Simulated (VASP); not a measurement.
System: GdO, space group F-43m (No. 216).

The given structure:
```cif
data_structure
_symmetry_space_group_name_H-M 'P 1'
_symmetry_Int_Tables_number 1
_cell_length_a 3.7541
_cell_length_b 3.7541
_cell_length_c 3.7541
_cell_angle_alpha 60.000
_cell_angle_beta 60.000
_cell_angle_gamma 60.000
_cell_volume 37.41
loop_
_atom_site_label
_atom_site_type_symbol
_atom_site_fract_x
_atom_site_fract_y
_atom_site_fract_z
_atom_site_occupancy
Gd1 Gd 0.00000 0.00000 0.00000 1
O1 O 0.75000 0.75000 0.75000 1
```

How it was computed, with VASP 6.6.1: plane-wave DFT, collinear spins; energies at scaled volumes of the given cell, shape and fractions fixed, counted from the fit's minimum, third-order Birch-Murnaghan fit. Level: PBEsol, collinear spin.

k mesh 8×8×8; occupations Fermi–Dirac; smearing width 0.05 eV; potentials VASP PAW PBE potentials, recommended; wave cutoff 520 eV.

Predict the energy and pressure against volume. The volume takes the values 17.96, 18.33, 18.71, 19.08, 19.45 Å³/atom.

A third-order Birch–Murnaghan fit gives V0 = 18.81 Å³/atom, B0 = 104 GPa and B′ = 4.0. The energy is 13.49 meV/atom at volume 17.96 Å³/atom and 6.74 meV/atom at 19.45 Å³/atom; the lowest computed point is at volume 18.71 Å³/atom (0.19 meV/atom), and no other minimum shows among the points. The pressure falls from 5.23 GPa at volume 17.96 Å³/atom to −3.21 GPa at 19.45 Å³/atom, and changes sign near 18.82 Å³/atom.

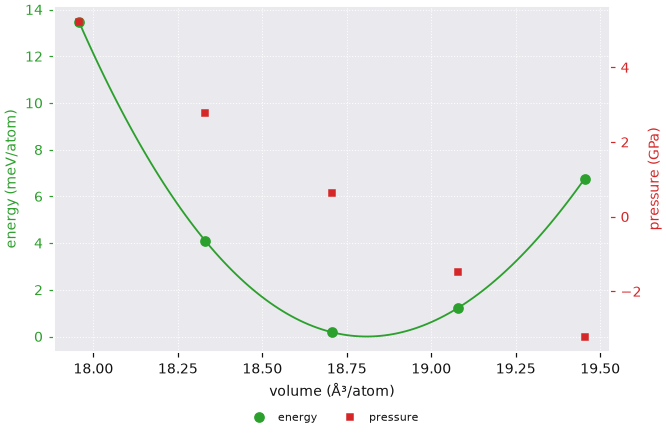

Timing: 6 timed runs behind this (PBEsol equation of state; inputs of 2 atoms) needed 45 s to 4.2 min of wall time each (median 50 s), on one MPI rank of Intel Xeon Platinum 8488C (Sapphire Rapids). Launch command: `mpirun -np 1 vasp_std > vasp.out`. The hosts were shared, so the times are rough.
